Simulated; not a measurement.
# SrCd: single-point calculation

The run: single-point calculation of SrCd (Pm-3m, 2 atoms in the cell). Method and program: DFT, r2SCAN, PAW with the program's default frozen-core files, scalar-relativistic; levels and slopes on a fine mesh, independent-particle optical spectra, no spin polarisation.

The structure derives from an entry of the Crystallography Open Database. It belongs to a series of runs on one base structure; here: PAW files in place of LAPW.

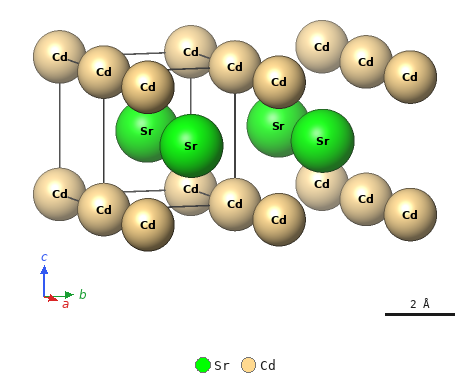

*The input geometry (spheres-only view of the cell of the calculation, repeated 2 × 2 × 1, seen slightly off an axis).*

Input:
```yaml
crystal:
  lattice:
    - [4.04349112874, 0.0, 0.0]
    - [0.0, 4.04349112874, 0.0]
    - [0.0, 0.0, 4.04349112874]
  atoms:
    - { symbol: Sr, position: [0.5, 0.5, 0.5] }
    - { symbol: Cd, position: [0.0, 0.0, 0.0] }
kpoints:
  mp_grid: { grid: [10, 10, 10] }
scf:
  occupations: { method: fermi_dirac, width: 0.08 }
hamiltonian:
  xc: r2scan
  pseudopotentials: { kind: paw }
output:
  forces: true
  stress: true
  eigenvalues: true
  eigenstates:
    nscf_kmesh: { grid: [16, 16, 16] }
    de_dk: true
    e_range: [-14, 14]
  optics:
    e_range: [0, 25]
    de: 0.2
    sigma: 0.1
    bands: { spectra_wanted_up_to: 25 }
    nscf_kmesh: { grid: [16, 16, 16] }
    drude_damping: 0.05
checkpoint:
  write: ck
  write_wavefunctions: false
```

Run as:
```bash
dft run input.yaml --threads 1 --pin off --max-ram 3072MiB --backend cpu --events-out ev --progress --plain --runs-dir out
```

Output:
```
Engine: dft, x86_64-unknown-linux-gnu
Pseudopotentials: kind: paw
Pseudopotential: Sr, paw, valence charge 10, recommended cutoff 500 eV (meta_gga), Sr.paw
Pseudopotential: Cd, paw, valence charge 20, recommended cutoff 500 eV (meta_gga), Cd.paw
Functional definition: r2SCAN
  parameter k0 = 0.174
  parameter k1 = 0.065
  parameter a1 = 4.9479
  exchange = r2scan_x(k0 = k0, k1 = k1, a1 = a1)
  correlation = r2scan_c
Crystal: 2 atoms, lattice volume = 66.110 Å³
Basis set: ecut = 500 eV, 1743 PW (Γ), exchange–correlation on 120×120×120 points (64 copies of the dense FFT grid, shifted against one another)
Bands: 19, of which v1, the nominal top of the filled ones, is band 15 counted from 1 (14 counted from 0)
Symmetry: 48 space group operations
Space group: Pm-3m (ITA 221), of the structure as read, at distance tolerance 4.0e-5 Å
k-points: 56 of 1000
Non-local potential: Sr, projectors of the file, l = 0: 3, l = 1: 2, l = 2: 2
Non-local potential: Cd, projectors of the file, l = 0: 3, l = 1: 2, l = 2: 2, l = 3: 1
PAW form: soft (Blöchl's): semilocal exchange-correlation on the pseudo side does not see the compensation charge
PAW frozen core: Sr, regenerated for the run's functional (the file was generated under x = pbe(κ = 0.804, μ = 0.2195149727645171), c = pbe(β = 0.06672455060314922))
PAW frozen core: Cd, regenerated for the run's functional (the file was generated under x = pbe(κ = 0.804, μ = 0.2195149727645171), c = pbe(β = 0.06672455060314922))
PAW one-centre angular grid: Sr, 302 points (default); XC on 160 Gauss nodes
PAW one-centre angular grid: Cd, 590 points (default); XC on 160 Gauss nodes
Initial density: superposition of atomic densities (neutral atoms: chi_scale 0, normalization atom), corrected by the library's trained network
Initial wavefunctions: pseudopotential atomic-orbital guess
Functional: x = r2scan, c = r2scan; τ floored in thin density (d = 2e-4 eV/Å³)
SCF iter   1: F=—  HF=-11823.950683 eV  |F-HF|=—  |Δ(HF+E_count)|=         —  Δρ=4.25e-3  dr2=1.37e-2  dr2_τ=6.90e-3  ethr=1.77e-3  ⟨swp⟩=6.9  Hψ=5819  notcnv=0
preconditioner: auto → Kerker (q_TF=auto, 2.392 Å⁻¹)  [metal: Δε(μ)=0.038 eV  Ē_g=13.246 eV  σ=0.080 eV  W_gap=0.12  n_scr=18 (ndim 8)  ℏωp=20.4 eV  f_vac=0.000  D(μ)=1.23/eV (n_scr^D=6)]
SCF iter   2: F=—  HF=-11823.998889 eV  |F-HF|=—  |Δ(HF+E_count)|=   4.82e-2  Δρ=2.77e-3  dr2=7.91e-3  dr2_τ=2.83e-4  ethr=4.58e-5  ⟨swp⟩=2.1  Hψ=2299  notcnv=0
SCF iter   3: F=—  HF=-11823.998634 eV  |F-HF|=—  |Δ(HF+E_count)|=   2.55e-4  Δρ=7.63e-4  dr2=9.82e-4  dr2_τ=6.80e-5  ethr=2.64e-5  ⟨swp⟩=2.8  Hψ=1672  notcnv=0
SCF iter   4: F=—  HF=-11823.998638 eV  |F-HF|=—  |Δ(HF+E_count)|=   4.14e-6  Δρ=3.69e-4  dr2=9.55e-5  dr2_τ=4.78e-6  ethr=3.27e-6  ⟨swp⟩=2.2  Hψ=1507  notcnv=0
SCF iter   5: F=—  HF=-11823.998626 eV  |F-HF|=—  |Δ(HF+E_count)|=   1.18e-5  Δρ=9.60e-5  dr2=1.24e-5  dr2_τ=4.99e-7  ethr=3.18e-7  ⟨swp⟩=2.1  Hψ=1524  notcnv=0
SCF iter   6: F=—  HF=-11823.998628 eV  |F-HF|=—  |Δ(HF+E_count)|=   1.49e-6  Δρ=1.87e-5  dr2=2.25e-7  dr2_τ=1.73e-8  ethr=4.14e-8  ⟨swp⟩=2.0  Hψ=1644  notcnv=0
SCF iter   7: F=—  HF=-11823.998632 eV  |F-HF|=—  |Δ(HF+E_count)|=   3.72e-6  Δρ=4.61e-6  dr2=1.29e-8  dr2_τ=1.69e-9  ethr=7.51e-10  ⟨swp⟩=2.2  Hψ=1713  notcnv=0
SCF iter   8: F=—  HF=-11823.998632 eV  |F-HF|=—  |Δ(HF+E_count)|=   3.44e-8  Δρ=1.37e-6  dr2=1.20e-9  dr2_τ=1.08e-10  ethr=4.31e-11  ⟨swp⟩=2.0  Hψ=1648  notcnv=0
SCF iter   9: F=—  HF=-11823.998632 eV  |F-HF|=—  |Δ(HF+E_count)|=   5.43e-9  Δρ=4.60e-7  dr2=2.09e-10  dr2_τ=1.58e-11  ethr=4.00e-12  ⟨swp⟩=2.1  Hψ=1655  notcnv=0
SCF iter  10: F=-11823.998632 eV  HF=-11823.998632 eV  |F-HF|=1.09e-11  |Δ(HF+E_count)|=  4.29e-10  Δρ=1.03e-7  dr2=6.29e-12  dr2_τ=3.57e-13  ethr=1.00e-12  ⟨swp⟩=5.8  Hψ=5733  notcnv=0
SCF 1 converged in 10 iterations: F = -11823.998632 eV  dr2 = 6.29e-12
  greatest PAW one-centre occupation: 1.001 electrons in one spin orbital (limit 2), on the Cd atom at site 1 (counted from 0), in its partial waves of l = 0
```

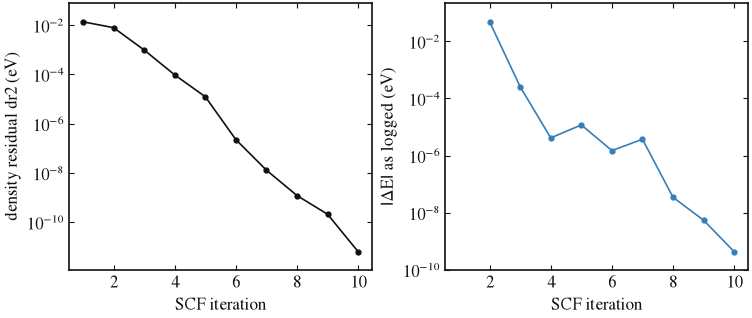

*Convergence of the self-consistent field: density residual dr2 and size of the energy change against the SCF iteration.*

The residual falls at every step.

```
NSCF: frozen V_eff on 165 k-points
Optics k sum: 0 of 165 k-points
Optics k sum: 9 of 165 k-points
Optics k sum: 17 of 165 k-points
Optics k sum: 25 of 165 k-points
Optics k sum: 33 of 165 k-points
Optics k sum: 42 of 165 k-points
Optics k sum: 50 of 165 k-points
Optics k sum: 58 of 165 k-points
Optics k sum: 66 of 165 k-points
Optics k sum: 75 of 165 k-points
Optics k sum: 83 of 165 k-points
Optics k sum: 91 of 165 k-points
Optics k sum: 99 of 165 k-points
Optics k sum: 108 of 165 k-points
Optics k sum: 116 of 165 k-points
Optics k sum: 124 of 165 k-points
Optics k sum: 132 of 165 k-points
Optics k sum: 141 of 165 k-points
Optics k sum: 149 of 165 k-points
Optics k sum: 157 of 165 k-points
Optics k sum: 165 of 165 k-points
Optics k sum: 0 of 165 k-points
Optics k sum: 9 of 165 k-points
Optics k sum: 17 of 165 k-points
Optics k sum: 25 of 165 k-points
Optics k sum: 33 of 165 k-points
Optics k sum: 42 of 165 k-points
Optics k sum: 50 of 165 k-points
Optics k sum: 58 of 165 k-points
Optics k sum: 66 of 165 k-points
Optics k sum: 75 of 165 k-points
Optics k sum: 83 of 165 k-points
Optics k sum: 91 of 165 k-points
Optics k sum: 99 of 165 k-points
Optics k sum: 108 of 165 k-points
Optics k sum: 116 of 165 k-points
Optics k sum: 124 of 165 k-points
Optics k sum: 132 of 165 k-points
Optics k sum: 141 of 165 k-points
Optics k sum: 149 of 165 k-points
Optics k sum: 157 of 165 k-points
Optics k sum: 165 of 165 k-points
Optics k sum: 0 of 165 k-points
Optics k sum: 9 of 165 k-points
Optics k sum: 17 of 165 k-points
Optics k sum: 25 of 165 k-points
Optics k sum: 33 of 165 k-points
Optics k sum: 42 of 165 k-points
Optics k sum: 50 of 165 k-points
Optics k sum: 58 of 165 k-points
Optics k sum: 66 of 165 k-points
Optics k sum: 75 of 165 k-points
Optics k sum: 83 of 165 k-points
Optics k sum: 91 of 165 k-points
Optics k sum: 99 of 165 k-points
Optics k sum: 108 of 165 k-points
Optics k sum: 116 of 165 k-points
Optics k sum: 124 of 165 k-points
Optics k sum: 132 of 165 k-points
Optics k sum: 141 of 165 k-points
Optics k sum: 149 of 165 k-points
Optics k sum: 157 of 165 k-points
Optics k sum: 165 of 165 k-points
NSCF: frozen V_eff on 165 k-points
output.optics: what the bands over the 61 summed would add to eps1, eps2 and the energy-loss function is held between a lower and an upper bound (5 Lanczos steps). eps1, eps2 and their loss function (loss_summed_bands) are given on every row as the summed bands alone make them. Along an axis, on a row where the two bounds hold the loss function to about 1 % of the greater of itself and 0.5 % of |1/eps|, its cell (loss_completed) is given, with the completed eps1 and eps2 that it is formed of (a cell that is left empty reads nan in the table and null in the record). The two bounds hold it so along every axis on all 125 rows up to 25.000 eV. The run works to bound the rows up to 25.000 eV and no higher ones: a peak of the loss function over that energy may be left empty with no warning. To have the run work for it, set output.optics.bands.spectra_wanted_up_to to a higher energy. perfect_screening_sum, loss_f_sum_n_eff and, beside carriers, perfect_screening_limit are those of loss_summed_bands: over the bounded function the two sums would run over rows that are not all bounded, and lack what the bands left out lay past the top of the energy grid. Bounded is said of the bands left out alone, which are those that the basis at basis.ecutwfc holds: it says nothing of that cutoff, of the k-point mesh, of what the sum inside its cells errs by (eps2_relative_error), of the factors of all_electron_strengths, nor of how far the SCF is converged. The bands left out are taken at the k-points, and what their mean over the points' cells stands off that by is in neither bound: the run's estimate of it, which the test of a row counts in, is 0.01 % of |eps| at the most among the values given; where the mean stood off by over 0.5 % the points' spread read 0.1 to 3 times that
SCF converged after 10 iterations
Free energy (F): -11823.998632 eV
Harris-Foulkes:  -11823.998632 eV  (|F-HF|=1.09e-11)
Internal energy: -11823.971335 eV  (E = F + TS)
E sigma→0 (E₀):  -11823.984983 eV
Entropy (-TS):   -0.027296 eV (-13.648 meV/atom)
Fermi energy:    8.847329 eV
--- Per-component energies (eV) ---
  E_band       = -623.892504
  E_kinetic    = 749.681189
  E_local      = -4505.279353  (includes V_loc(G=0)·N_el)
  E_nonlocal   = 233.266995
  E_hartree    = 1946.927260
  E_xc         = -331.342047
  E_vxc        = -423.839952  (∫ρ·V_xc dr)
  E_paw        = -6819.305312  (= ΣΔE_a)
  E_vpaw       = -599.083476  (= ΣTr[D̂ρ^β])
  E_aug_tail   = 0.000005  (compensation charges beyond the density's cutoff)
  E_vtau       = 27.507581  (kinetic-family band-sum trace: ∫τ·v_τ [+ j·A + Jᵃ·Aᵃ] dr)
  E_ewald      = -3097.209265
  E_core_change = -0.710807  (= ΣΔE_core)
  E_smearing   = -0.027296  (= −TS)
  E_closure    = 0.000000  (closes the sum)
  Σ components = -11823.998632   (vs F -11823.998632, Δ=0.00e0)
--- Forces (eV/Å), atoms counted from 1 ---
  atom   1  Sr     0.00000000    -0.00000000     0.00000000
  atom   2  Cd    -0.00000000     0.00000000     0.00000000
  max |Σ_I F_I| component: 8.68e-30 eV/Å
--- Stress (GPa, compression-positive) ---
        0.017307       0.000000       0.000000
        0.000000       0.017307       0.000000
        0.000000       0.000000       0.017307
  P = ⅓ Tr σ = 0.0173 GPa (0.173 kbar)
--- Band table (eV; the first three rows and the last of 56) ---
  k-point 0: bands = ["-96.7291", "-56.8499", "-56.8499", "-56.8499", "-28.3419", "-9.6647", "-9.6647", "-9.6647", "-0.1622", "-0.1622", "-0.0122", "-0.0122", "-0.0122", "2.8638", "10.4845", "10.4845", "12.9696", "12.9696", "12.9696"]
  k-point 1: bands = ["-96.7290", "-56.8499", "-56.8499", "-56.8499", "-28.3409", "-9.6848", "-9.6632", "-9.6632", "-0.1597", "-0.1457", "-0.0156", "-0.0156", "-0.0112", "2.9812", "10.2362", "10.5226", "12.6719", "12.6719", "12.7939"]
  k-point 2: bands = ["-96.7290", "-56.8500", "-56.8499", "-56.8499", "-28.3382", "-9.7369", "-9.6592", "-9.6592", "-0.1534", "-0.1029", "-0.0243", "-0.0243", "-0.0086", "3.3262", "9.4000", "10.6285", "12.1623", "12.1623", "12.9182"]
  k-point 55: bands = ["-96.7289", "-56.8503", "-56.8503", "-56.8503", "-28.3111", "-9.8109", "-9.8109", "-9.8109", "-0.0978", "-0.0978", "-0.0978", "0.1221", "0.1221", "8.0780", "8.0780", "8.0780", "8.1029", "13.7159", "13.7159"]
--- Fermi surface from the table of eigenstates, both spin states counted (twice the sheets' area in a run without spin) ---
  How far the three rows differ hints at the mesh's error and does not bound it.
  reading                E - E_F (eV)   area (Å⁻²)  resistivity times mean free path along x, y, z (Ω·m²), under one mean free path over the surface
  by tetrahedra                0.0201       21.451  1.4252e-15  1.4252e-15  1.4252e-15
  by the states' slopes        0.0141       20.103  1.5207e-15  1.5207e-15  1.5207e-15
  on every second point        0.0247       19.023  1.6071e-15  1.6071e-15  1.6071e-15
```

Results in brief:

| quantity | value |
| --- | --- |
| outcome | converged |
| space group (tolerance 0.01 Å) | Pm-3m (221) |
| electrons treated | 30 |
| free energy | −11823.9986 eV |
| Fermi energy | 8.847 eV |
| pressure | 0.02 GPa |
| largest force (length of the vector) | under 0.001 eV/Å |
| hardware | 1 thread of AMD EPYC (Zen 5), 32 GiB of memory available, shared host |
| wall time | 2 min |
| peak memory | 1.7 GiB |

Remarks:

The program warns: the optical spectrum is taken on partly filled bands.
